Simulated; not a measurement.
# Preparing Sr2MgMoO6 (I4/m) as a host crystal, part 3 of 4

Aim: the runs on the perfect crystal Sr2MgMoO6 (I4/m) that a defect calculation needs first.

Plane-wave PAW DFT, LDA; relaxation of the host's cell and atoms; PAW set soft_1 (the session's first sound run).

So far. Step 3 (Dielectric tensors of the host): The principal values of the electronic dielectric tensor are 4.87, 4.87 and 4.93. The principal values of the static dielectric tensor are 19.23, 22.91 and 22.91.

## 6. Defect free supercell relaxed from its symmetric sites

This cell, the one that will hold the defects, is built from the relaxed host. Its coarser k-points can move the atoms a little, so it is relaxed from the symmetric sites, as the reference for the test of stability.

This step: plane-wave PAW DFT, LDA; relaxation of the defect-free supercell from its symmetric sites; PAW set soft_1.

pristine.symmetric/input.yaml reads:

```yaml
crystal:
  lattice:
    - [5.4676597866, 5.4676597866, 0.0]
    - [-5.4676597866, 5.4676597866, 0.0]
    - [0.0, 0.0, 7.8700511741]
  atoms:
    - { symbol: Sr, position: [0.25, 0.25, 0.25] }
    - { symbol: Sr, position: [0.25, 0.75, 0.75] }
    - { symbol: Sr, position: [0.75, 0.25, 0.75] }
    - { symbol: Sr, position: [0.75, 0.75, 0.25] }
    - { symbol: Sr, position: [0.25, 0.25, 0.75] }
    - { symbol: Sr, position: [0.25, 0.75, 0.25] }
    - { symbol: Sr, position: [0.75, 0.25, 0.25] }
    - { symbol: Sr, position: [0.75, 0.75, 0.75] }
    - { symbol: Mg, position: [0.0, 0.0, 0.5] }
    - { symbol: Mg, position: [0.0, 0.5, 0.0] }
    - { symbol: Mg, position: [0.5, 0.0, 0.0] }
    - { symbol: Mg, position: [0.5, 0.5, 0.5] }
    - { symbol: Mo, position: [0.0, 0.0, 0.0] }
    - { symbol: Mo, position: [0.0, 0.5, 0.5] }
    - { symbol: Mo, position: [0.5, 0.0, 0.5] }
    - { symbol: Mo, position: [0.5, 0.5, 0.0] }
    - { symbol: O, position: [0.0, 0.0, 0.757886136] }
    - { symbol: O, position: [0.0, 0.5, 0.257886136] }
    - { symbol: O, position: [0.5, 0.0, 0.257886136] }
    - { symbol: O, position: [0.5, 0.5, 0.757886136] }
    - { symbol: O, position: [0.0, 0.0, 0.242113864] }
    - { symbol: O, position: [0.0, 0.5, 0.742113864] }
    - { symbol: O, position: [0.5, 0.0, 0.742113864] }
    - { symbol: O, position: [0.5, 0.5, 0.242113864] }
    - { symbol: O, position: [0.2581829296, 0.0419948362, 0.5] }
    - { symbol: O, position: [0.2581829296, 0.5419948362, 0.0] }
    - { symbol: O, position: [0.7581829296, 0.0419948362, 0.0] }
    - { symbol: O, position: [0.7581829296, 0.5419948362, 0.5] }
    - { symbol: O, position: [0.2418170704, 0.4580051638, 0.5] }
    - { symbol: O, position: [0.2418170704, 0.9580051638, 0.0] }
    - { symbol: O, position: [0.7418170704, 0.4580051638, 0.0] }
    - { symbol: O, position: [0.7418170704, 0.9580051638, 0.5] }
    - { symbol: O, position: [0.4580051638, 0.2581829296, 0.0] }
    - { symbol: O, position: [0.4580051638, 0.7581829296, 0.5] }
    - { symbol: O, position: [0.9580051638, 0.2581829296, 0.5] }
    - { symbol: O, position: [0.9580051638, 0.7581829296, 0.0] }
    - { symbol: O, position: [0.0419948362, 0.2418170704, 0.0] }
    - { symbol: O, position: [0.0419948362, 0.7418170704, 0.5] }
    - { symbol: O, position: [0.5419948362, 0.2418170704, 0.5] }
    - { symbol: O, position: [0.5419948362, 0.7418170704, 0.0] }
basis:
  ecutwfc: 420
  xc_grid: 2
hamiltonian:
  xc: lda
  pseudopotentials: { kind: paw, paw: { folder: soft_1 }, xc_functional: pbe }
kpoints:
  mp_grid: { grid: [1, 1, 1] }
scf:
  occupations: { method: fermi_dirac, width: 0.01 }
  max_iter: 80
output:
  forces: true
relax:
  f_tol: 0.01
  max_steps: 60
  escape_saddle: false
checkpoint:
  write: "../pristine.symmetric.run"
  compress: false
  write_wavefunctions: false
  write_every: 100000
```

Run with:

```
$ dft run input.yaml --threads 4 --pin off --max-ram 15073MiB --backend cpu --events-out ev --progress --plain --runs-dir out
```

Numbers of over 12 decimals in the logs are rounded to 6 here.

What it wrote:

```text
[...]
Crystal: 40 atoms, lattice volume = 470.555 Å³
Basis set: ecut = 420 eV, 9167 PW (Γ), exchange–correlation on 108×108×108 points (8 copies of the dense FFT grid, shifted against one another)
Bands: 200, of which v1, the nominal top of the filled ones, is band 160 counted from 1 (159 counted from 0)
Symmetry: 32 space group operations
[...]
k-points: 1
[...]
SCF iter   1: F=—  HF=-67937.785231 eV  |F-HF|=—  |Δ(HF+E_count)|=         —  Δρ=1.04e-1  dr2=1.07e2  ethr=3.10e-3  ⟨swp⟩=8.0  Hψ=1069  notcnv=0  defer=16
[...]
SCF iter   9: F=-67908.700355 eV  HF=-67908.700355 eV  |F-HF|=1.01e-8  |Δ(HF+E_count)|=   2.69e-6  Δρ=2.23e-6  dr2=1.83e-8  ethr=7.81e-10  ⟨swp⟩=4.0  Hψ=731  notcnv=0
SCF 1 converged in 9 iterations: F = -67908.700355 eV  dr2 = 1.83e-8
[...]
relax step   1: F+E_penalty+E_count = -67908.70035502 eV  Δ(F+E_penalty+E_count) = +0.000e0 eV  max|allowed force component| = 1.295e-1 eV/Å  Δτ_max = 0.0000 Å  (9 SCF iters, dr2 threshold 2.50e-6 eV, accepted)
[...]
relax step   2: F+E_penalty+E_count = -67908.72571717 eV  Δ(F+E_penalty+E_count) = -2.536e-2 eV  max|allowed force component| = 7.965e-2 eV/Å  Δτ_max = 0.0166 Å  (6 SCF iters, dr2 threshold 1.05e-6 eV, accepted)
relax step   3: F+E_penalty+E_count = -67908.74043055 eV  Δ(F+E_penalty+E_count) = -1.471e-2 eV  max|allowed force component| = 2.725e-2 eV/Å  Δτ_max = 0.0291 Å  (6 SCF iters, dr2 threshold 3.97e-7 eV, accepted)
relax step   4: F+E_penalty+E_count = -67908.74062190 eV  Δ(F+E_penalty+E_count) = -1.914e-4 eV  max|allowed force component| = 3.225e-2 eV/Å  Δτ_max = 0.0043 Å  (6 SCF iters, accepted)
relax step   5: F+E_penalty+E_count = -67908.74093719 eV  Δ(F+E_penalty+E_count) = -3.153e-4 eV  max|allowed force component| = 1.336e-4 eV/Å  Δτ_max = 0.0009 Å  (6 SCF iters, dr2 threshold 1.22e-7 eV, accepted)
[...]
SCF iter   6: F=-67908.740937 eV  HF=-67908.740937 eV  |F-HF|=0.00e0  |Δ(HF+E_count)|=  1.46e-11  Δρ=1.78e-10  dr2=9.29e-17  ethr=1.00e-12  ⟨swp⟩=1.0  Hψ=370  notcnv=0
SCF 6 converged in 6 iterations: F = -67908.740937 eV  dr2 = 9.29e-17
relax step   6: F+E_penalty+E_count = -67908.74093719 eV  Δ(F+E_penalty+E_count) = +1.455e-11 eV  max|allowed force component| = 1.335e-4 eV/Å  Δτ_max = 0.0000 Å  (6 SCF iters, accepted)
SCF converged after 6 iterations
Free energy (F): -67908.740937 eV
[...]
Internal energy: -67908.740937 eV  (E = F + TS)
E sigma→0 (E₀):  -67908.740937 eV
Fermi energy:    10.519920 eV
[...]
--- Forces (eV/Å), atoms counted from 1 ---
  atom   1  Sr     0.00000000     0.00000000     0.00000000
  atom   2  Sr     0.00000000     0.00000000     0.00000000
  atom   3  Sr     0.00000000     0.00000000     0.00000000
  atom   4  Sr     0.00000000     0.00000000     0.00000000
  atom   5  Sr     0.00000000     0.00000000     0.00000000
  atom   6  Sr     0.00000000     0.00000000     0.00000000
  atom   7  Sr    -0.00000000     0.00000000    -0.00000000
  atom   8  Sr    -0.00000000     0.00000000     0.00000000
  atom   9  Mg     0.00000000    -0.00000000     0.00000000
  atom  10  Mg     0.00000000    -0.00000000     0.00000000
  atom  11  Mg     0.00000000    -0.00000000     0.00000000
  atom  12  Mg     0.00000000    -0.00000000     0.00000000
  atom  13  Mo     0.00000000     0.00000000     0.00000000
  atom  14  Mo     0.00000000     0.00000000    -0.00000000
  atom  15  Mo     0.00000000     0.00000000    -0.00000000
  atom  16  Mo     0.00000000     0.00000000     0.00000000
  atom  17  O      0.00000000    -0.00000000     0.00010937
  atom  18  O      0.00000000    -0.00000000     0.00010937
  atom  19  O      0.00000000    -0.00000000     0.00010937
  atom  20  O      0.00000000    -0.00000000     0.00010937
  atom  21  O      0.00000000    -0.00000000    -0.00010937
  atom  22  O      0.00000000    -0.00000000    -0.00010937
  atom  23  O      0.00000000    -0.00000000    -0.00010937
  atom  24  O      0.00000000    -0.00000000    -0.00010937
  atom  25  O     -0.00013353    -0.00008837    -0.00000000
  atom  26  O     -0.00013353    -0.00008837     0.00000000
  atom  27  O     -0.00013353    -0.00008837     0.00000000
  atom  28  O     -0.00013353    -0.00008837    -0.00000000
  atom  29  O      0.00013353     0.00008837    -0.00000000
  atom  30  O      0.00013353     0.00008837     0.00000000
  atom  31  O      0.00013353     0.00008837     0.00000000
  atom  32  O      0.00013353     0.00008837    -0.00000000
  atom  33  O      0.00008837    -0.00013353     0.00000000
  atom  34  O      0.00008837    -0.00013353    -0.00000000
  atom  35  O      0.00008837    -0.00013353    -0.00000000
  atom  36  O      0.00008837    -0.00013353     0.00000000
  atom  37  O     -0.00008837     0.00013353     0.00000000
  atom  38  O     -0.00008837     0.00013353    -0.00000000
  atom  39  O     -0.00008837     0.00013353    -0.00000000
  atom  40  O     -0.00008837     0.00013353     0.00000000
  max |Σ_I F_I| component: 3.39e-19 eV/Å
--- Relaxed structure (6 steps of the walk, 6 accepted, 0 SCFs on fresh bases) ---
  F+E_penalty+E_count = -67908.74093719 eV   max|allowed force component| = 1.335e-4 eV/Å
  atoms:
    - { symbol: Sr, position: [0.25, 0.25, 0.25] }
    - { symbol: Sr, position: [0.250000, 0.75, 0.750000] }
    - { symbol: Sr, position: [0.75, 0.250000, 0.750000] }
    - { symbol: Sr, position: [0.75, 0.75, 0.25] }
    - { symbol: Sr, position: [0.25, 0.25, 0.750000] }
    - { symbol: Sr, position: [0.250000, 0.75, 0.25] }
    - { symbol: Sr, position: [0.75, 0.250000, 0.25] }
    - { symbol: Sr, position: [0.75, 0.75, 0.750000] }
    - { symbol: Mg, position: [1.1525817943202305e-19, -1.8267801772344297e-19, 0.5] }
    - { symbol: Mg, position: [0.0, 0.5, 0] }
    - { symbol: Mg, position: [0.5, 0.0, 0] }
    - { symbol: Mg, position: [0.5, 0.5, 0.5] }
    - { symbol: Mo, position: [1.15258179432023e-19, -1.8267801772344297e-19, 0] }
    - { symbol: Mo, position: [0.0, 0.5, 0.5] }
    - { symbol: Mo, position: [0.5, 0.0, 0.5] }
    - { symbol: Mo, position: [0.5, 0.5, 0] }
    - { symbol: O, position: [1.1525817943202305e-19, -1.8267801772344297e-19, 0.758003] }
    - { symbol: O, position: [0.0, 0.5, 0.258003] }
    - { symbol: O, position: [0.5, 0.0, 0.258003] }
    - { symbol: O, position: [0.5, 0.5, 0.758003] }
    - { symbol: O, position: [1.1525817943202305e-19, -1.8267801772344297e-19, 0.241997] }
    - { symbol: O, position: [0.0, 0.5, 0.741997] }
    - { symbol: O, position: [0.5, 0.0, 0.741997] }
    - { symbol: O, position: [0.5, 0.5, 0.241997] }
    - { symbol: O, position: [0.259035, 0.047360, 0.5] }
    - { symbol: O, position: [0.259035, 0.547360, 0] }
    - { symbol: O, position: [0.759035, 0.047360, 0] }
    - { symbol: O, position: [0.759035, 0.547360, 0.5] }
    - { symbol: O, position: [0.240965, 0.452640, 0.5] }
    - { symbol: O, position: [0.240965, 0.952640, 0] }
    - { symbol: O, position: [0.740965, 0.452640, 0] }
    - { symbol: O, position: [0.740965, 0.952640, 0.5] }
    - { symbol: O, position: [0.452640, 0.259035, 0] }
    - { symbol: O, position: [0.452640, 0.759035, 0.5] }
    - { symbol: O, position: [0.952640, 0.259035, 0.5] }
    - { symbol: O, position: [0.952640, 0.759035, 0] }
    - { symbol: O, position: [0.047360, 0.240965, 0] }
    - { symbol: O, position: [0.047360, 0.740965, 0.5] }
    - { symbol: O, position: [0.547360, 0.240965, 0.5] }
    - { symbol: O, position: [0.547360, 0.740965, 0] }
```

The job ended after 9 s (4 threads of Arm Neoverse V2, shared host; peak memory 0.59 GiB; 32 s of CPU time).

The steps of the relaxation:

```
step  energy less that of the first step (eV)  largest force component (eV/Å)
   1                                   0.0000                          0.1295
   2                                  -0.0254                          0.0797
   3                                  -0.0401                          0.0273
   4                                  -0.0403                          0.0323
   5                                  -0.0406                          0.0001
   6                                  -0.0406                          0.0001
```

The run keeps the 32 symmetry operations that it works with, so distortions that break them were not tested.

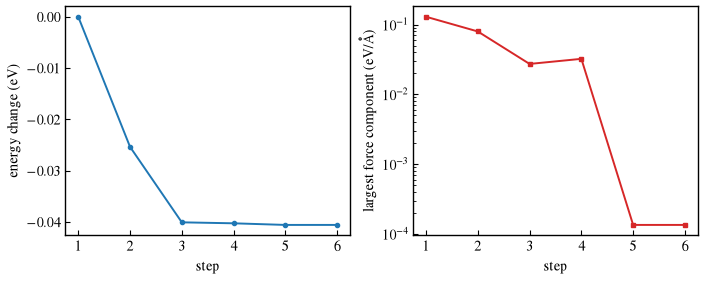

Energy and largest force along the relaxation.

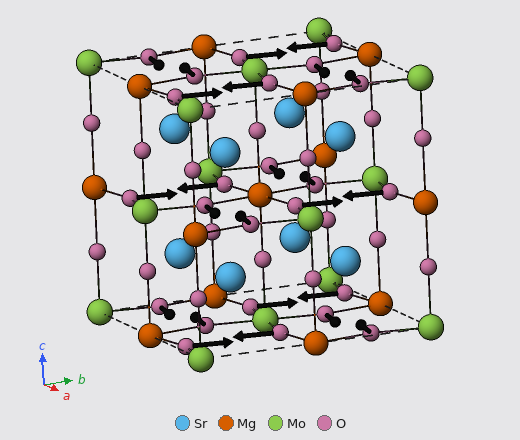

Displacements in the relaxation, exaggerated; the longest in the cell stands for 0.04 Å. Some periodic images of atoms are drawn too.

The atoms that moved most (Å):

```csv
atom,dx,dy,dz,length
O32,0.025,-0.034,0.000,0.042
O29,0.025,-0.034,0.000,0.042
O36,-0.034,-0.025,0.000,0.042
O25,-0.025,0.034,0.000,0.042
O37,0.034,0.025,0.000,0.042
O38,0.034,0.025,0.000,0.042
O33,-0.034,-0.025,0.000,0.042
O35,-0.034,-0.025,0.000,0.042
```

The relaxed structure:

```xyz
40
Lattice="5.4677 5.4677 0.0000 -5.4677 5.4677 0.0000 0.0000 0.0000 7.8701" Properties=species:S:1:pos:R:3 pbc="T T T"
Sr    0.0000    2.7338    1.9675
Sr   -2.7338    5.4677    5.9025
Sr    2.7338    5.4677    5.9025
Sr    0.0000    8.2015    1.9675
Sr    0.0000    2.7338    5.9025
Sr   -2.7338    5.4677    1.9675
Sr    2.7338    5.4677    1.9675
Sr    0.0000    8.2015    5.9025
Mg    0.0000    0.0000    3.9350
Mg   -2.7338    2.7338    0.0000
Mg    2.7338    2.7338    0.0000
Mg    0.0000    5.4677    3.9350
Mo    0.0000    0.0000    0.0000
Mo   -2.7338    2.7338    3.9350
Mo    2.7338    2.7338    3.9350
Mo    0.0000    5.4677    0.0000
O     0.0000    0.0000    5.9655
O    -2.7338    2.7338    2.0305
O     2.7338    2.7338    2.0305
O     0.0000    5.4677    5.9655
O     0.0000    0.0000    1.9045
O    -2.7338    2.7338    5.8396
O     2.7338    2.7338    5.8396
O     0.0000    5.4677    1.9045
O     1.1574    1.6753    3.9350
O    -1.5765    4.4091    0.0000
O     3.8912    4.4091    0.0000
O     1.1574    7.1429    3.9350
O    -1.1574    3.7924    3.9350
O    -3.8912    6.5262    0.0000
O     1.5765    6.5262    0.0000
O    -1.1574    9.2601    3.9350
O     1.0586    3.8912    0.0000
O    -1.6753    6.6250    3.9350
O     3.7924    6.6250    3.9350
O     1.0586    9.3589    0.0000
O    -1.0586    1.5765    0.0000
O    -3.7924    4.3103    3.9350
O     1.6753    4.3103    3.9350
O    -1.0586    7.0441    0.0000
```

The relaxation ends 1.0 meV an atom lower, with a largest force component of 1.3e-4 eV/Å.

[end of part 3 of 4]

[Logs are printed without paths, hosts, clocks, repeated set-up lines and the standing remarks that a program may print on its own settings, such as how far it seeks lower states.]

[Hosts, paths, dates, database ids (printed as entryN), source tags and the programs' standing remarks are cut or masked in the printed files.]

[Runs of the host that timed out are not shown.]

[For some hosts the program warned that the k-mesh of the response run may be too coarse for force constants and the static dielectric constant; such warnings are not always shown.]
